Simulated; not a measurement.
**Single-point calculation, with input and output: LuAl$_{3}$**

- system: LuAl$_{3}$ (4 atoms in the cell)
- method: DFT PBE, scalar-relativistic, plane waves, PAW, no spin polarisation

The structure derives from a Materials Project entry. Figures and captions count atoms from 1; the log counts them from 0 in places.

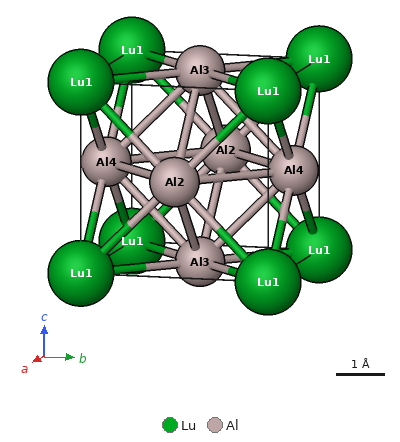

**Figure 1.** The structure as given in the input (ball-and-stick view of the cell of the calculation, seen slightly off an axis; atoms are numbered from 1 in the order of the input). Near neighbours in the crystal (not all of them lie inside the picture): Lu has 12 Al at 2.89 Å; Al has 8 Al at 2.89 Å and 4 Lu at 2.89 Å.

**Input file**
```yaml
crystal:
  lattice:
    - [4.0834460915, 0.0, 0.0]
    - [0.0, 4.0834460915, 0.0]
    - [0.0, 0.0, 4.0834460915]
  atoms:
    - { symbol: Lu, position: [0.0, 0.0, 0.0] }
    - { symbol: Al, position: [0.0, 0.5, 0.5] }
    - { symbol: Al, position: [0.5, 0.5, 0.0] }
    - { symbol: Al, position: [0.5, 0.0, 0.5] }
basis:
  ecutwfc: 420
  fft_grid_basis: typed
kpoints:
  mp_grid: { grid: [8, 8, 8] }
hamiltonian:
  xc: pbe
  pseudopotentials: { kind: paw }
scf:
  occupations: { method: gaussian, width: 0.05 }
output:
  forces: true
  stress: true
  eigenvalues: true
  bader: true
  write_density: true
  volumetric_format: npy
  elf: true
```

Run on 1 thread of Arm Neoverse N1, 98 GiB of memory available, shared host.

Run as:
```bash
dft run input.yaml --threads 1 --pin off --max-ram 2560MiB --backend cpu --events-out ev --progress --plain --runs-dir out
```

**The program's output**
```
Engine: dft, aarch64-unknown-linux-gnu
Pseudopotentials: kind: paw
Pseudopotential: Lu, paw, valence charge 25, recommended cutoff 420 eV (normal), Lu.paw
Pseudopotential: Al, paw, valence charge 3, recommended cutoff 420 eV (normal), Al.paw
Functional definition: PBE
  parameter kappa = 0.804
  parameter beta = 0.06672455060314922
  exchange = pbe_x(kappa = kappa, mu = beta*pi^2/3)
  correlation = pbe_c(beta = beta)
Crystal: 4 atoms, lattice volume = 68.090 Å³
Basis set: ecut = 420 eV, 1357 PW (Γ), exchange–correlation on 60×60×60 points (8 copies of the dense FFT grid, shifted against one another)
Bands: 21, of which v1, the nominal top of the filled ones, is band 17 counted from 1 (16 counted from 0)
Symmetry: 48 space group operations
Space group: Pm-3m (ITA 221), of the structure as read, at distance tolerance 4.1e-5 Å
k-points: 35 of 512
Non-local potential: Lu, projectors of the file, l = 0: 3, l = 1: 2, l = 2: 2, l = 3: 3
Non-local potential: Al, projectors of the file, l = 0: 2, l = 1: 2, l = 2: 1
PAW form: soft (Blöchl's): semilocal exchange-correlation on the pseudo side does not see the compensation charge
PAW one-centre angular grid: Lu, 590 points (default); XC on 64 Gauss nodes
PAW one-centre angular grid: Al, 110 points (default); XC on 64 Gauss nodes
Initial density: superposition of atomic densities (neutral atoms: chi_scale 0, normalization atom), corrected by the library's trained network
Initial wavefunctions: pseudopotential atomic-orbital guess
Functional: x = pbe(κ = 0.804, μ = 0.2195149727645171), c = pbe(β = 0.06672455060314922)
SCF iter   1: F=—  HF=-16346.449325 eV  |F-HF|=—  |Δ(HF+E_count)|=         —  Δρ=2.84e-3  dr2=1.64e-2  ethr=1.77e-3  ⟨swp⟩=6.7  Hψ=4144  notcnv=0
preconditioner: auto → Kerker (q_TF=auto, 2.430 Å⁻¹)  [metal: Δε(μ)=0.018 eV  Ē_g=6.446 eV  σ=0.050 eV  W_gap=0.20  n_scr=18 (ndim 8)  ℏωp=22.9 eV  f_vac=0.000  D(μ)=2.72/eV (n_scr^D=26)]
SCF iter   2: F=—  HF=-16346.445628 eV  |F-HF|=—  |Δ(HF+E_count)|=   3.70e-3  Δρ=1.82e-3  dr2=6.95e-3  ethr=4.84e-5  ⟨swp⟩=2.3  Hψ=1637  notcnv=0  defer=3
SCF iter   3: F=—  HF=-16346.443636 eV  |F-HF|=—  |Δ(HF+E_count)|=   1.99e-3  Δρ=4.23e-4  dr2=7.46e-5  ethr=2.04e-5  ⟨swp⟩=2.1  Hψ=1211  notcnv=0  defer=3
SCF iter   4: F=—  HF=-16346.443545 eV  |F-HF|=—  |Δ(HF+E_count)|=   9.14e-5  Δρ=2.14e-4  dr2=3.68e-5  ethr=2.19e-7  ⟨swp⟩=3.0  Hψ=1528  notcnv=0  defer=3
SCF iter   5: F=—  HF=-16346.443610 eV  |F-HF|=—  |Δ(HF+E_count)|=   6.49e-5  Δρ=1.01e-4  dr2=8.55e-6  ethr=1.08e-7  ⟨swp⟩=2.1  Hψ=1119  notcnv=0  defer=3
SCF iter   6: F=—  HF=-16346.443607 eV  |F-HF|=—  |Δ(HF+E_count)|=   2.70e-6  Δρ=2.00e-5  dr2=2.42e-7  ethr=2.52e-8  ⟨swp⟩=2.1  Hψ=1276  notcnv=0  defer=3
SCF iter   7: F=—  HF=-16346.443607 eV  |F-HF|=—  |Δ(HF+E_count)|=   1.09e-7  Δρ=8.30e-6  dr2=3.88e-8  ethr=2.94e-10  ⟨swp⟩=7.7  Hψ=4239  notcnv=0
SCF iter   8: F=-16346.443607 eV  HF=-16346.443607 eV  |F-HF|=9.24e-10  |Δ(HF+E_count)|=   8.72e-8  Δρ=9.77e-7  dr2=6.07e-10  ethr=1.14e-10  ⟨swp⟩=5.6  Hψ=3311  notcnv=0
SCF 1 converged in 8 iterations: F = -16346.443607 eV  dr2 = 6.07e-10
  greatest PAW one-centre occupation: 0.998 electrons in one spin orbital (limit 2), on the Lu atom at site 0 (counted from 0), in its partial waves of l = 0
SCF converged after 8 iterations
Free energy (F): -16346.443607 eV
Harris-Foulkes:  -16346.443607 eV  (|F-HF|=9.24e-10)
Internal energy: -16346.439640 eV  (E = F + TS)
E sigma→0 (E₀):  -16346.441624 eV
Entropy (-TS):   -0.003967 eV (-0.992 meV/atom)
Fermi energy:    11.782245 eV
--- Per-component energies (eV) ---
  E_band       = 22.682482
  E_kinetic    = 498.464704
  E_local      = -8033.881293  (includes V_loc(G=0)·N_el)
  E_nonlocal   = 604.667324
  E_hartree    = 3482.184586
  E_xc         = -342.111094
  E_vxc        = -351.482080  (∫ρ·V_xc dr)
  E_paw        = -8776.386598  (= ΣΔE_a)
  E_vpaw       = 340.544427  (= ΣTr[D̂ρ^β])
  E_aug_tail   = 0.000031  (compensation charges beyond the density's cutoff)
  E_ewald      = -3779.377299
  E_smearing   = -0.003967  (= −TS)
  E_closure    = -0.000000  (closes the sum)
  Σ components = -16346.443607   (vs F -16346.443607, Δ=0.00e0)
--- Forces (eV/Å), atoms counted from 1 ---
  atom   1  Lu    -0.00000000     0.00000000     0.00000000
  atom   2  Al     0.00000000     0.00000000     0.00000000
  atom   3  Al     0.00000000    -0.00000000     0.00000000
  atom   4  Al     0.00000000    -0.00000000     0.00000000
  max |Σ_I F_I| component: 2.83e-30 eV/Å
--- Stress (GPa, compression-positive) ---
        7.176603       0.000000       0.000000
       -0.000000       7.176603       0.000000
        0.000000       0.000000       7.176603
  P = ⅓ Tr σ = 7.1766 GPa (71.766 kbar)
--- Band table (eV; the first three rows and the last of 35) ---
  k-point 0: bands = ["-43.6997", "-14.4872", "-14.4872", "-14.4872", "1.5168", "7.3292", "7.3292", "7.3292", "7.3311", "7.3311", "7.3311", "7.3669", "8.7815", "8.7815", "10.1821", "10.1821", "10.1821", "12.8436", "13.6290", "13.6290", "13.6290"]
  k-point 1: bands = ["-43.6995", "-14.4981", "-14.4863", "-14.4863", "1.6782", "7.3078", "7.3252", "7.3312", "7.3312", "7.3353", "7.3353", "7.3656", "8.0059", "8.9020", "10.1392", "10.1392", "10.5500", "13.4458", "13.4458", "13.5701", "13.7060"]
  k-point 2: bands = ["-43.6992", "-14.5243", "-14.4843", "-14.4843", "2.1521", "6.5506", "7.3128", "7.3329", "7.3329", "7.3492", "7.3492", "7.3626", "7.3677", "9.2395", "10.0216", "10.0216", "11.3212", "13.1930", "13.1930", "13.9103", "14.2631"]
  k-point 34: bands = ["-43.6967", "-14.5401", "-14.5401", "-14.5401", "6.6795", "6.6795", "6.6795", "6.9191", "7.3487", "7.3487", "7.3487", "7.3585", "7.3585", "7.3585", "7.7128", "9.2001", "9.2001", "9.2001", "12.3048", "16.1096", "16.1096"]
--- Bader charges: 4 sites ---
  site symbol  charge [e]  shift [e]
     0     Lu      0.9621     0.0000
     1     Al     -0.3207     0.0000
     2     Al     -0.3207     0.0000
     3     Al     -0.3207     0.0000
  estimated error of the sums over rays = 2.6e-4 e
```

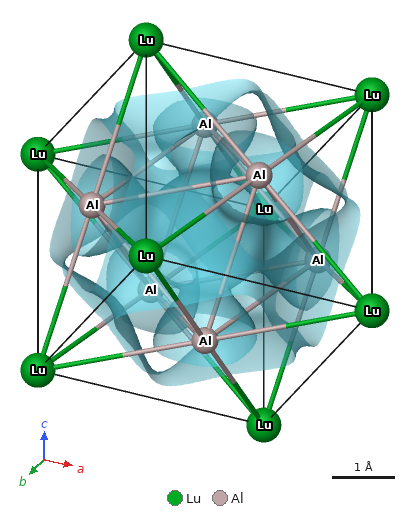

**Figure 2.** Isosurface of the electron localisation function at 0.5 (cyan), seen at an oblique angle. Core shells and regions of very low density are left out. Sticks mark near contacts. The outline is the cell set on symmetry axes. Profiles from the grid: Lu–Al (2.89 Å): the ELF is about 0.25 at the midpoint (no shared electron pair). Al–Al (2.89 Å): the ELF peaks at about 0.70 between the atoms. The fields are those of the smooth PAW valence density.

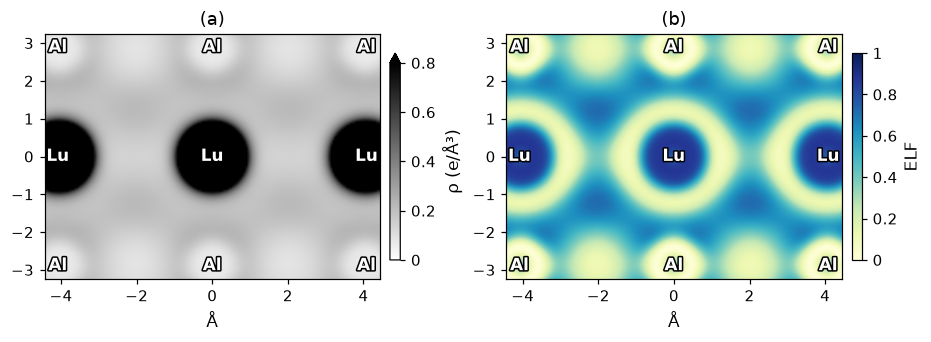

**Figure 3.** (a) valence electron density; (b) ELF on the (101) plane of the conventional cell. Lu–Al (2.89 Å): ρ at the midpoint is about 0.2 e/Å³; the ELF is about 0.25 at the midpoint (no shared electron pair). Away from the nuclei the density in this plane falls to 0.09 e/Å³ at its lowest. The strong features right at Lu lie inside the PAW spheres (semicore, d or f shells) and say nothing about bonding.

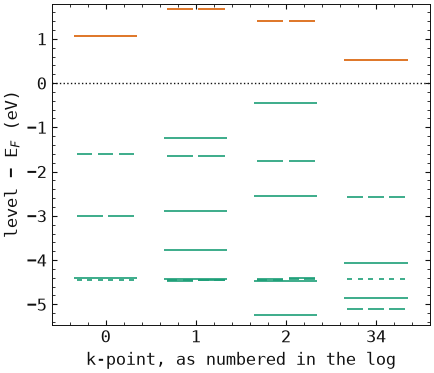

**Figure 4.** Kohn–Sham levels near the Fermi level (dotted) at the few k-points that the log prints; levels within 0.02 eV of each other stand side by side. The system is metallic on the full mesh.

**Summary**

| quantity | value |
| --- | --- |
| outcome | converged |
| space group (tolerance 0.01 Å) | Pm-3m (221) |
| electrons treated | 34 |
| free energy | −16346.4436 eV |
| Fermi energy | 11.782 eV |
| gap on the k-point mesh | none (metallic) |
| pressure | 7.18 GPa |
| largest force (length of the vector) | under 0.001 eV/Å |
| wall time | 29 s |
| peak memory | 0.35 GiB |

**Notes**

The cell is under a pressure of 7.2 GPa at this level, so it is not at its equilibrium volume.
